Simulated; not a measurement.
# Br: other elements on the same sites

The structure type of Br is kept and its elements are changed: Br → I. Wanted are volume, gap and formation energy of each.

Program: an electronic-structure code. Level of theory: DFT PBEsol, scalar-relativistic, plane waves, PAW. These are calculated values, not measurements.

### 1 The structure to begin with

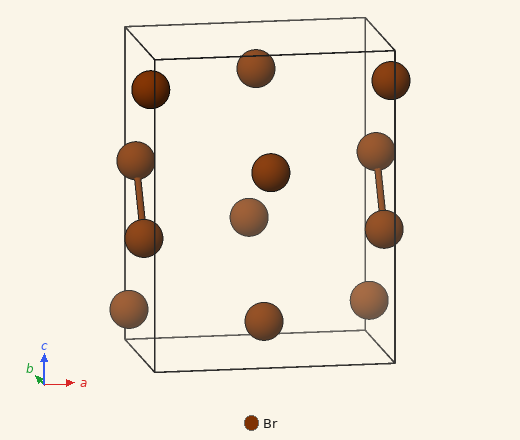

The starting structure, seen slightly off an axis (bromine brown). The cell drawn here is the conventional one.

Coordinates:

```
Br
1.0
     3.33500   -2.24000    0.00000
     3.33500    2.24000    0.00000
     0.00000    0.00000    8.72000
Br
4
Direct
  0.13500 0.86500 0.11000
  0.63500 0.36500 0.39000
  0.86500 0.13500 0.89000
  0.36500 0.63500 0.61000
```

Source of the structure: the Crystallography Open Database.

### 2 Quick check of gap, pressure and forces

The input, input.yaml:

```yaml
crystal:
  lattice:
    - [3.335, -2.24, 0.0]
    - [3.335, 2.24, 0.0]
    - [0.0, 0.0, 8.72]
  atoms:
    - { symbol: Br, position: [0.135, 0.865, 0.11] }
    - { symbol: Br, position: [0.635, 0.365, 0.39] }
    - { symbol: Br, position: [0.865, 0.135, 0.89] }
    - { symbol: Br, position: [0.365, 0.635, 0.61] }
basis:
  ecutwfc: 420
kpoints:
  mp_grid: { grid: [6, 6, 2] }
hamiltonian:
  xc: pbesol
scf:
  occupations: { method: gaussian, width: 0.1 }
output:
  forces: true
  stress: true
  eigenvalues: true
```

The run is started by

```console
dft run input.yaml --threads 1 --pin off --max-ram 2560MiB --backend cpu --events-out ev --progress --plain --runs-dir out
```

Output, shortened:

```text
Warning: RAYON_NUM_THREADS=1 ignored (pool sized by the plan → 1); use --threads N
[...]
Pseudopotentials: kind: paw
Pseudopotential: Br, paw, valence charge 7, recommended cutoff 420 eV (normal), Br.paw
Functional definition: PBEsol
[...]
Crystal: 4 atoms, lattice volume = 130.284 Å³
Basis set: ecut = 420 eV, 2565 PW (Γ), exchange–correlation on 54×54×120 points (8 copies of the dense FFT grid, shifted against one another)
Bands: 18, of which v1, the nominal top of the filled ones, is band 14 counted from 1 (13 counted from 0)
Symmetry: 8 space group operations
Space group: Cmce (ITA 64), of the structure as read, at distance tolerance 5.1e-5 Å
k-points: 26 of 72
[...]
Free energy (F): -10945.656248 eV
[...]
E sigma→0 (E₀):  -10945.656248 eV
Fermi energy:    2.811742 eV
[...]
--- Forces (eV/Å), atoms counted from 1 ---
  atom   1  Br     0.00000000    -0.48781492     0.93455560
  atom   2  Br     0.00000000    -0.48781492    -0.93455560
  atom   3  Br    -0.00000000     0.48781492    -0.93455560
  atom   4  Br    -0.00000000     0.48781492     0.93455560
[...]
--- Stress (GPa, compression-positive) ---
        0.229657       0.000000       0.000000
        0.000000       0.328742       0.000000
        0.000000       0.000000       2.358184
  P = ⅓ Tr σ = 0.9722 GPa (9.722 kbar)
--- Band table (eV; the first three rows and the last of 26) ---
  k-point 0: bands = ["-14.2666", "-13.9241", "-11.3330", "-10.5628", "-3.2858", "-2.0814", "-0.3268", "-0.3267", "0.1395", "0.2149", "0.8842", "1.4682", "1.8637", "1.8768", "3.7086", "4.6261", "7.6957", "8.2893"]
[...]
```

Wall time 3.3 s (1 thread of Arm Neoverse V1, shared host); peak memory 0.34 GiB.

Read-out: pressure 1.0 GPa, largest force 1.05 eV/Å, gap on this mesh 1.80 eV. Stress or forces are large, so a loose relaxation on a coarse mesh comes first.

### 3 Coarse relaxation

input.yaml, as its differences from that of step 2:

```diff
@@ -13,3 +13,3 @@
 kpoints:
-  mp_grid: { grid: [6, 6, 2] }
+  mp_grid: { grid: [6, 6, 4] }
 hamiltonian:
@@ -22 +22,6 @@
   eigenvalues: true
+relax:
+  adjacent_minimum: "off"
+  f_tol: 0.05
+  max_steps: 80
+  cell: { stress_tol: 0.5 }
```

The run is started by

```console
dft run input.yaml --threads 1 --pin off --max-ram 2560MiB --backend cpu --events-out ev --progress --plain --runs-dir out
```

Output:

```text
Warning: RAYON_NUM_THREADS=1 ignored (pool sized by the plan → 1); use --threads N
Engine: dft, aarch64-unknown-linux-gnu
Pseudopotentials: kind: paw
Pseudopotential: Br, paw, valence charge 7, recommended cutoff 420 eV (normal), Br.paw
Functional definition: PBEsol
  exchange = pbesol_x
  correlation = pbesol_c
Crystal: 4 atoms, lattice volume = 130.284 Å³
Basis set: ecut = 420 eV, 2565 PW (Γ), exchange–correlation on 54×54×120 points (8 copies of the dense FFT grid, shifted against one another)
Bands: 18, of which v1, the nominal top of the filled ones, is band 14 counted from 1 (13 counted from 0)
Symmetry: 8 space group operations
Space group: Cmce (ITA 64), of the structure as read, at distance tolerance 5.1e-5 Å
k-points: 39 of 144
Non-local potential: Br, projectors of the file, l = 0: 2, l = 1: 2, l = 2: 2
PAW form: soft (Blöchl's): semilocal exchange-correlation on the pseudo side does not see the compensation charge
PAW frozen core: Br, regenerated for the run's functional, and the local potential with it (the file was generated under x = pbe(κ = 0.804, μ = 0.2195149727645171), c = pbe(β = 0.06672455060314922))
PAW one-centre angular grid: Br, 110 points (default); XC on 64 Gauss nodes
Initial density: superposition of atomic densities (neutral atoms: chi_scale 0, normalization atom), corrected by the library's trained network
Initial wavefunctions: pseudopotential atomic-orbital guess
Functional: x = pbesol(κ = 0.804, μ = 0.12345679012345678), c = pbesol(β = 0.046)
SCF iter   1: F=—  HF=-10945.656100 eV  |F-HF|=—  |Δ(HF+E_count)|=         —  Δρ=1.85e-3  dr2=3.82e-3  ethr=1.77e-3  ⟨swp⟩=6.6  Hψ=4221  notcnv=0
preconditioner: auto → Resta (q_TF=auto, 2.112 Å⁻¹)  ε∞=3.7  [insulator: Δε(μ)=1.795 eV  Ē_g=10.547 eV  σ=0.100 eV  W_gap=1.00  n_scr=22 (ndim 8)  ℏωp=17.2 eV  f_vac=0.000  D(μ)=0.00/eV (n_scr^D=0)  ε∞_Penn≈3.7]
SCF iter   2: F=—  HF=-10945.657435 eV  |F-HF|=—  |Δ(HF+E_count)|=   1.34e-3  Δρ=1.08e-3  dr2=1.31e-3  ethr=1.36e-5  ⟨swp⟩=2.6  Hψ=1577  notcnv=0
SCF iter   3: F=—  HF=-10945.657937 eV  |F-HF|=—  |Δ(HF+E_count)|=   5.02e-4  Δρ=1.70e-4  dr2=3.69e-5  ethr=4.68e-6  ⟨swp⟩=2.8  Hψ=1340  notcnv=0
SCF iter   4: F=—  HF=-10945.657950 eV  |F-HF|=—  |Δ(HF+E_count)|=   1.34e-5  Δρ=5.12e-5  dr2=4.27e-6  ethr=1.32e-7  ⟨swp⟩=3.0  Hψ=1495  notcnv=0
SCF iter   5: F=—  HF=-10945.657956 eV  |F-HF|=—  |Δ(HF+E_count)|=   5.66e-6  Δρ=1.40e-5  dr2=2.95e-7  ethr=1.53e-8  ⟨swp⟩=2.0  Hψ=1090  notcnv=0
SCF iter   6: F=-10945.657956 eV  HF=-10945.657956 eV  |F-HF|=4.65e-9  |Δ(HF+E_count)|=   3.43e-7  Δρ=2.74e-6  dr2=9.30e-9  ethr=3.57e-10  ⟨swp⟩=6.9  Hψ=3809  notcnv=0
SCF 1 converged in 6 iterations: F = -10945.657956 eV  dr2 = 9.30e-9
relax step   1: F+E_penalty+E_count = -10945.65795649 eV  Δ(F+E_penalty+E_count) = +0.000e0 eV  max|allowed force component| = 9.381e-1 eV/Å  Δτ_max = 0.0000 Å  P = +0.963 GPa  Ω = 130.284 Å³  (6 SCF iters, dr2 threshold 1.00e-7 eV, accepted)
Crystal: 4 atoms, lattice volume = 121.063 Å³
Basis set: ecut = 420 eV, 2383 PW (Γ), exchange–correlation on 54×54×120 points (8 copies of the dense FFT grid, shifted against one another)
Initial density: handed on by an earlier stage of this run
Initial wavefunctions: those handed on with the density
iter 1 solved again at ethr=2.07e-4 eV; its pass at ethr=3.10e-3 eV (dr2=5.80e-2 eV) is discarded
SCF iter   1: F=—  HF=-10945.834674 eV  |F-HF|=—  |Δ(HF+E_count)|=         —  Δρ=9.73e-3  dr2=5.87e-2  ethr=2.07e-4  ⟨swp⟩=1.0  Hψ=5034  notcnv=0
preconditioner: auto → Resta (q_TF=auto, 2.138 Å⁻¹)  ε∞=3.9  [insulator: Δε(μ)=1.589 eV  Ē_g=10.569 eV  σ=0.100 eV  W_gap=1.00  n_scr=22 (ndim 8)  ℏωp=17.9 eV  f_vac=0.000  D(μ)=0.00/eV (n_scr^D=0)  ε∞_Penn≈3.9]
SCF iter   2: F=—  HF=-10945.816808 eV  |F-HF|=—  |Δ(HF+E_count)|=   1.79e-2  Δρ=4.72e-3  dr2=1.21e-2  ethr=2.07e-4  ⟨swp⟩=2.0  Hψ=1084  notcnv=0
SCF iter   3: F=—  HF=-10945.812822 eV  |F-HF|=—  |Δ(HF+E_count)|=   3.99e-3  Δρ=5.24e-4  dr2=2.20e-4  ethr=4.31e-5  ⟨swp⟩=2.0  Hψ=1248  notcnv=0
SCF iter   4: F=—  HF=-10945.812843 eV  |F-HF|=—  |Δ(HF+E_count)|=   2.16e-5  Δρ=8.52e-5  dr2=8.65e-6  ethr=7.84e-7  ⟨swp⟩=2.5  Hψ=1275  notcnv=0
iter 5 did not close the SCF: its close was put off for the readings that it lacked (scf_convergence_deferred on its scf_iter line)
SCF iter   5: F=-10945.812851 eV  HF=-10945.812850 eV  |F-HF|=2.40e-7  |Δ(HF+E_count)|=   6.99e-6  Δρ=1.23e-5  dr2=2.68e-7  ethr=3.09e-8  ⟨swp⟩=2.5  Hψ=1201  notcnv=0
SCF iter   6: F=-10945.812851 eV  HF=-10945.812851 eV  |F-HF|=1.88e-8  |Δ(HF+E_count)|=   2.71e-7  Δρ=3.19e-6  dr2=1.35e-8  ethr=9.57e-10  ⟨swp⟩=4.6  Hψ=3805  notcnv=0
SCF 2 converged in 6 iterations: F = -10945.812851 eV  dr2 = 1.35e-8
relax step   2: F+E_penalty+E_count = -10945.81285072 eV  Δ(F+E_penalty+E_count) = -1.549e-1 eV  max|allowed force component| = 3.325e-1 eV/Å  Δτ_max = 0.0923 Å  P = +1.101 GPa  Ω = 121.063 Å³  energy of the carried Pulay correction = +9.066e-4 eV  (6 SCF iters, dr2 threshold 4.00e-7 eV, accepted)
Crystal: 4 atoms, lattice volume = 120.529 Å³
Basis set: ecut = 420 eV, 2361 PW (Γ), exchange–correlation on 54×54×120 points (8 copies of the dense FFT grid, shifted against one another)
iter 1 solved again at ethr=2.58e-5 eV; its pass at ethr=3.10e-3 eV (dr2=7.21e-3 eV) is discarded
SCF iter   1: F=—  HF=-10945.867266 eV  |F-HF|=—  |Δ(HF+E_count)|=         —  Δρ=3.42e-3  dr2=6.83e-3  ethr=2.58e-5  ⟨swp⟩=2.0  Hψ=5053  notcnv=0
preconditioner: auto → Resta (q_TF=auto, 2.139 Å⁻¹)  ε∞=3.9  [insulator: Δε(μ)=1.418 eV  Ē_g=10.480 eV  σ=0.100 eV  W_gap=1.00  n_scr=22 (ndim 8)  ℏωp=17.9 eV  f_vac=0.000  D(μ)=0.00/eV (n_scr^D=0)  ε∞_Penn≈3.9]
SCF iter   2: F=—  HF=-10945.865757 eV  |F-HF|=—  |Δ(HF+E_count)|=   1.51e-3  Δρ=1.82e-3  dr2=1.92e-3  ethr=2.44e-5  ⟨swp⟩=1.0  Hψ=702  notcnv=0
SCF iter   3: F=—  HF=-10945.865434 eV  |F-HF|=—  |Δ(HF+E_count)|=   3.23e-4  Δρ=1.75e-4  dr2=2.75e-5  ethr=6.87e-6  ⟨swp⟩=2.6  Hψ=1270  notcnv=0
SCF iter   4: F=—  HF=-10945.865432 eV  |F-HF|=—  |Δ(HF+E_count)|=   1.66e-6  Δρ=4.93e-5  dr2=3.04e-6  ethr=9.83e-8  ⟨swp⟩=2.0  Hψ=1191  notcnv=0
iter 5 did not close the SCF: its close was put off for the readings that it lacked (scf_convergence_deferred on its scf_iter line)
SCF iter   5: F=-10945.865432 eV  HF=-10945.865432 eV  |F-HF|=8.22e-8  |Δ(HF+E_count)|=   6.82e-7  Δρ=9.55e-6  dr2=1.38e-7  ethr=1.08e-8  ⟨swp⟩=2.3  Hψ=1204  notcnv=0
SCF iter   6: F=-10945.865432 eV  HF=-10945.865432 eV  |F-HF|=4.47e-9  |Δ(HF+E_count)|=   1.02e-7  Δρ=1.46e-6  dr2=3.66e-9  ethr=4.92e-10  ⟨swp⟩=3.4  Hψ=3286  notcnv=0
SCF 3 converged in 6 iterations: F = -10945.865432 eV  dr2 = 3.66e-9
relax step   3: F+E_penalty+E_count = -10945.86543178 eV  Δ(F+E_penalty+E_count) = -5.258e-2 eV  max|allowed force component| = 1.039e-1 eV/Å  Δτ_max = 0.0471 Å  P = +0.237 GPa  Ω = 120.529 Å³  energy of the carried Pulay correction = +9.612e-4 eV  (6 SCF iters, dr2 threshold 4.00e-7 eV, accepted)
[... 12 lines left out ...]
relax step   4: F+E_penalty+E_count = -10945.88225926 eV  Δ(F+E_penalty+E_count) = -1.683e-2 eV  max|allowed force component| = 5.368e-3 eV/Å  Δτ_max = 0.0522 Å  P = +0.560 GPa  Ω = 117.992 Å³  energy of the carried Pulay correction = +1.224e-3 eV  (6 SCF iters, dr2 threshold 4.00e-7 eV, accepted)
[... 13 lines left out ...]
relax step   5: F+E_penalty+E_count = -10945.88692043 eV  Δ(F+E_penalty+E_count) = -4.661e-3 eV  max|allowed force component| = 5.256e-2 eV/Å  Δτ_max = 0.0107 Å  P = -0.101 GPa  Ω = 120.971 Å³  energy of the carried Pulay correction = +9.160e-4 eV  (6 SCF iters, dr2 threshold 4.00e-7 eV, accepted)
[... 12 lines left out ...]
relax step   6: F+E_penalty+E_count = -10945.88585133 eV  Δ(F+E_penalty+E_count) = +1.069e-3 eV  max|allowed force component| = 7.209e-2 eV/Å  Δτ_max = 0.0517 Å  P = +0.025 GPa  Ω = 122.358 Å³  energy of the carried Pulay correction = +7.753e-4 eV  (6 SCF iters, dr2 threshold 1.73e-7 eV, rejected (line search))
[... 10 lines left out ...]
relax step   7: F+E_penalty+E_count = -10945.89003764 eV  Δ(F+E_penalty+E_count) = -3.117e-3 eV  max|allowed force component| = 5.231e-3 eV/Å  Δτ_max = 0.0190 Å  P = +0.017 GPa  Ω = 121.818 Å³  energy of the carried Pulay correction = +8.298e-4 eV  (6 SCF iters, accepted)
Basis set: ecut = 420 eV, 2381 PW (Γ), exchange–correlation on 60×60×120 points (8 copies of the dense FFT grid, shifted against one another)
Initial wavefunctions: pseudopotential atomic-orbital guess (no wavefunctions were taken with the density)
iter 1 solved again at ethr=7.25e-7 eV; its pass at ethr=3.10e-3 eV (dr2=2.03e-4 eV) is discarded
SCF iter   1: F=—  HF=-10945.889010 eV  |F-HF|=—  |Δ(HF+E_count)|=         —  Δρ=7.29e-5  dr2=7.18e-7  ethr=7.25e-7  ⟨swp⟩=4.0  Hψ=6291  notcnv=0
preconditioner: auto → Resta (q_TF=auto, 2.135 Å⁻¹)  ε∞=3.9  [insulator: Δε(μ)=1.243 eV  Ē_g=10.434 eV  σ=0.100 eV  W_gap=1.00  n_scr=22 (ndim 8)  ℏωp=17.8 eV  f_vac=0.000  D(μ)=0.00/eV (n_scr^D=0)  ε∞_Penn≈3.9]
SCF iter   2: F=—  HF=-10945.889015 eV  |F-HF|=—  |Δ(HF+E_count)|=   4.32e-6  Δρ=3.80e-5  dr2=1.93e-7  ethr=2.56e-9  ⟨swp⟩=2.5  Hψ=1270  notcnv=0
iter 3 did not close the SCF: its close was put off for the readings that it lacked (scf_convergence_deferred on its scf_iter line)
SCF iter   3: F=-10945.889016 eV  HF=-10945.889016 eV  |F-HF|=2.44e-10  |Δ(HF+E_count)|=   1.10e-6  Δρ=1.32e-6  dr2=1.37e-9  ethr=6.90e-10  ⟨swp⟩=2.2  Hψ=1267  notcnv=0
iter 4 did not close the SCF: its close was put off for the readings that it lacked (scf_convergence_deferred on its scf_iter line)
SCF iter   4: F=-10945.889016 eV  HF=-10945.889016 eV  |F-HF|=5.64e-11  |Δ(HF+E_count)|=  1.36e-10  Δρ=4.24e-7  dr2=1.20e-10  ethr=4.89e-12  ⟨swp⟩=2.1  Hψ=1157  notcnv=0
iter 5 did not close the SCF: its close was put off for the readings that it lacked (scf_convergence_deferred on its scf_iter line)
SCF iter   5: F=-10945.889016 eV  HF=-10945.889016 eV  |F-HF|=1.09e-11  |Δ(HF+E_count)|=  6.18e-11  Δρ=6.95e-8  dr2=7.88e-12  ethr=1.00e-12  ⟨swp⟩=1.8  Hψ=945  notcnv=0
SCF iter   6: F=-10945.889016 eV  HF=-10945.889016 eV  |F-HF|=9.09e-12  |Δ(HF+E_count)|=  3.64e-12  Δρ=1.70e-8  dr2=6.58e-13  ethr=1.00e-12  ⟨swp⟩=2.0  Hψ=1894  notcnv=0
SCF 8 converged in 6 iterations: F = -10945.889016 eV  dr2 = 6.58e-13
relax step   8: F+E_penalty+E_count = -10945.88901583 eV  Δ(F+E_penalty+E_count) = +1.022e-3 eV  max|allowed force component| = 5.003e-3 eV/Å  Δτ_max = 0.0000 Å  P = +0.016 GPa  Ω = 121.818 Å³  stress off target by 1.38e-1 GPa  SCF on the basis re-selected at this cell (its energy is not comparable with the rows above)  (6 SCF iters)
basis re-selected at this cell: Δ(F+E_penalty+E_count) = +1.022e-3 eV, ΔP = -0.001 GPa vs the last step (what re-selecting the basis moved, of the pressure what is left beyond the Pulay correction that the steps carried, after the strain that the cell walked since its last selection, with what the two solves' SCF thresholds leave and, on support functions, any second-order correction that the steps lacked; it is no measure of the basis error at this ecutwfc). The dense FFT grid was sized anew with the basis: this SCF ran on 30×30×60 points, the steps before it on 27×27×60, so part of this shift can come from that change (see relax.cell in the input reference). This SCF's stress stands 1.38e-1 GPa from its target on what of the cell is left free (relax.cell.stress_tol is 5.00e-1 GPa) and its largest allowed force component is 5.00e-3 eV/Å (relax.f_tol is 5.00e-2 eV/Å): within both
SCF converged after 6 iterations
Free energy (F): -10945.889016 eV
Harris-Foulkes:  -10945.889016 eV  (|F-HF|=9.09e-12)
Internal energy: -10945.889016 eV  (E = F + TS)
E sigma→0 (E₀):  -10945.889016 eV
Fermi energy:    3.287764 eV
--- Per-component energies (eV) ---
  E_band       = -88.985700
  E_kinetic    = 526.609344
  E_local      = -864.861623  (includes V_loc(G=0)·N_el)
  E_nonlocal   = 282.382928
  E_hartree    = 211.650973
  E_xc         = -1040.121849
  E_vxc        = -408.128508  (∫ρ·V_xc dr)
  E_paw        = -8813.013298  (= ΣΔE_a)
  E_vpaw       = -48.289793  (= ΣTr[D̂ρ^β])
  E_aug_tail   = 0.000000  (compensation charges beyond the density's cutoff)
  E_ewald      = -1248.904572
  E_core_change = 0.369081  (= ΣΔE_core)
  E_smearing   = -0.000000  (= −TS)
  E_closure    = 0.000000  (closes the sum)
  Σ components = -10945.889016   (vs F -10945.889016, Δ=0.00e0)
--- Forces (eV/Å), atoms counted from 1 ---
  atom   1  Br    -0.00000000     0.00290464    -0.00500296
  atom   2  Br    -0.00000000     0.00290464     0.00500296
  atom   3  Br    -0.00000000    -0.00290464     0.00500296
  atom   4  Br    -0.00000000    -0.00290464    -0.00500296
  max |Σ_I F_I| component: 2.08e-17 eV/Å
--- Stress (GPa, compression-positive) ---
        0.138163       0.000000       0.000000
        0.000000      -0.049829       0.000000
        0.000000       0.000000      -0.039129
  P = ⅓ Tr σ = 0.0164 GPa (0.164 kbar)
--- Band table (eV; the first three rows and the last of 39) ---
  k-point 0: bands = ["-13.4702", "-12.6966", "-11.3553", "-9.9332", "-2.6976", "-0.9938", "0.4587", "0.6412", "0.6909", "1.0888", "1.1557", "1.9612", "2.0668", "2.6678", "3.9586", "4.9488", "8.2570", "9.1556"]
  k-point 1: bands = ["-13.3937", "-12.8772", "-11.0909", "-10.1178", "-2.4850", "-1.3299", "0.5511", "0.6958", "0.8769", "1.0450", "1.1251", "1.8397", "2.1906", "2.6011", "3.9750", "4.6773", "8.4752", "9.1826"]
  k-point 2: bands = ["-13.1770", "-13.1770", "-10.5748", "-10.5748", "-1.9521", "-1.9521", "0.7642", "0.7642", "0.8470", "0.8470", "1.5109", "1.5109", "2.4198", "2.4198", "4.2067", "4.2067", "8.9019", "8.9019"]
  k-point 38: bands = ["-12.9730", "-12.9730", "-10.4653", "-10.4653", "-1.9188", "-1.9188", "-1.0533", "-1.0533", "0.5778", "0.5778", "1.3416", "1.3416", "1.5794", "1.5794", "4.1361", "4.1361", "10.2674", "10.2674"]
--- Relaxed structure (7 steps of the walk, 6 accepted, 1 SCFs on fresh bases) ---
  F+E_penalty+E_count = -10945.88901583 eV   max|allowed force component| = 5.003e-3 eV/Å   (the final SCF, on the basis selected at the relaxed cell)
  cell:  # Å, volume = 121.8182 Å³
    - [3.539029042499646, -2.0193894969068036, 0.0]
    - [3.539029042499646, 2.0193894969068036, 0.0]
    - [0.0, 0.0, 8.522716521779223]
  atoms:
    - { symbol: Br, position: [0.1538694249460747, 0.8461305750539253, 0.12007689960379661] }
    - { symbol: Br, position: [0.6538694249460747, 0.3461305750539253, 0.37992310039620336] }
    - { symbol: Br, position: [0.8461305750539253, 0.1538694249460747, 0.8799231003962034] }
    - { symbol: Br, position: [0.3461305750539253, 0.6538694249460747, 0.6200768996037965] }
```

Run time: 43 s. Hardware: 1 thread of Arm Neoverse V1, shared host; peak memory 0.38 GiB.

Relaxation path:

```
step  energy from step 1 (eV/cell)  largest force component (eV/Å)  pressure (GPa)  volume (Å³)
   1                        0.0000                          0.9381            0.96       130.28
   2                       -0.1549                          0.3325            1.10       121.06
   3                       -0.2075                          0.1039            0.24       120.53
   4                       -0.2243                          0.0054            0.56       117.99
   5                       -0.2290                          0.0526           -0.10       120.97
   6                       -0.2279                          0.0721            0.03       122.36
   7                       -0.2321                          0.0052            0.02       121.82
   8                       -0.2311                          0.0050            0.02       121.82
```

Step 1 is the start. Step 8 repeats the geometry before it on a plane-wave basis chosen anew for that cell, so its energy need not be comparable with the rows above. Step 6 was tried and not accepted.

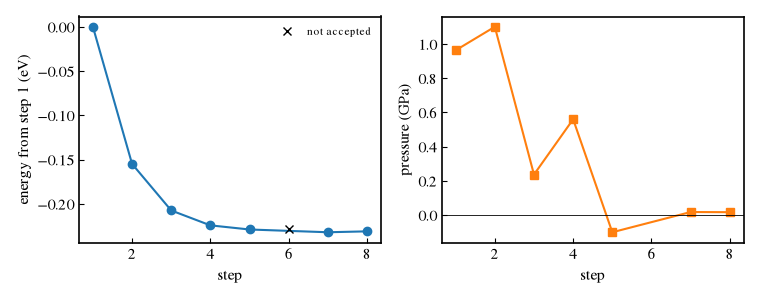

Energy and pressure along the relaxation.

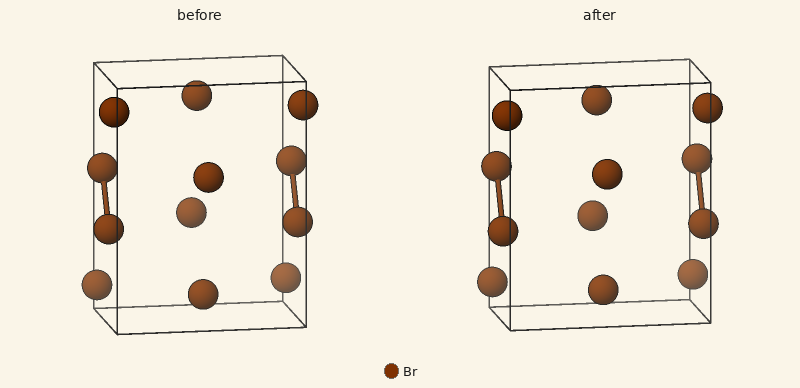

Before and after, at one scale.

Lengths and angles in the start's conventional setting:

|  | before | after | change |
| --- | --- | --- | --- |
| a (Å) | 6.670 | 7.078 | +6.1 % |
| b (Å) | 4.480 | 4.039 | -9.8 % |
| c (Å) | 8.720 | 8.523 | -2.3 % |
| volume (Å³/atom) | 32.57 | 30.45 | -6.5 % |
| shortest distance (Å) | 2.268 | 2.395 | +5.6 % |
| space group (0.01 Å) | Cmce | Cmce | same |

The run keeps the 8 symmetry operations of the start, so it could not have lowered the symmetry.

[end of part 1 of 4]
